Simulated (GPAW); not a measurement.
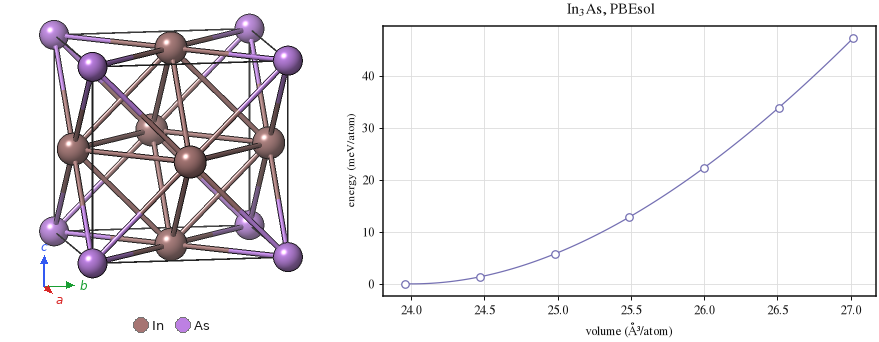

The plot gives the computed energy against volume for In₃As, space group Pm-3m (No. 221). The conventional cell is drawn beside the plot.

Structure:
```xyz
4
Lattice="4.6717 0.0000 0.0000 0.0000 4.6717 0.0000 0.0000 0.0000 4.6717" Properties=species:S:1:pos:R:3 pbc="T T T"
In    2.3358    2.3358    0.0000
In    2.3358    0.0000    2.3358
In    0.0000    2.3358    2.3358
As    0.0000    0.0000    0.0000
```

Calculation (GPAW 26.7.0): PAW DFT in plane waves, on a grid or in atomic orbitals, no spin polarisation; energies at scaled volumes of the given cell, shape and fractions fixed, counted from the fit's minimum, third-order Birch-Murnaghan fit. Level: PBEsol.

k mesh 6×6×6; occupations Fermi–Dirac; smearing width 0.05 eV; potentials PAW data sets made by gpaw setup for the functional; wave cutoff 600 eV; program settings basis pw.

From this curve and the settings, what does the calculation give for the pressure at the same points?

The pressure falls from 0.04 GPa at volume 23.96 Å³/atom to −4.53 GPa at 27.02 Å³/atom.

```csv
volume (Å³/atom),pressure (GPa)
23.96,0.04
24.47,-0.97
24.98,-1.87
25.49,-2.67
26.00,-3.37
26.51,-3.98
27.02,-4.53
```

Note: the fit and the printed pressures don't fully agree, or the minimum lies near the end of the range.

Timing: the PBEsol equation of state behind this (4 atoms in its input) took 5.1 min (wall time) on one thread of Arm Neoverse V1. The host was shared with other jobs, which can slow a run.
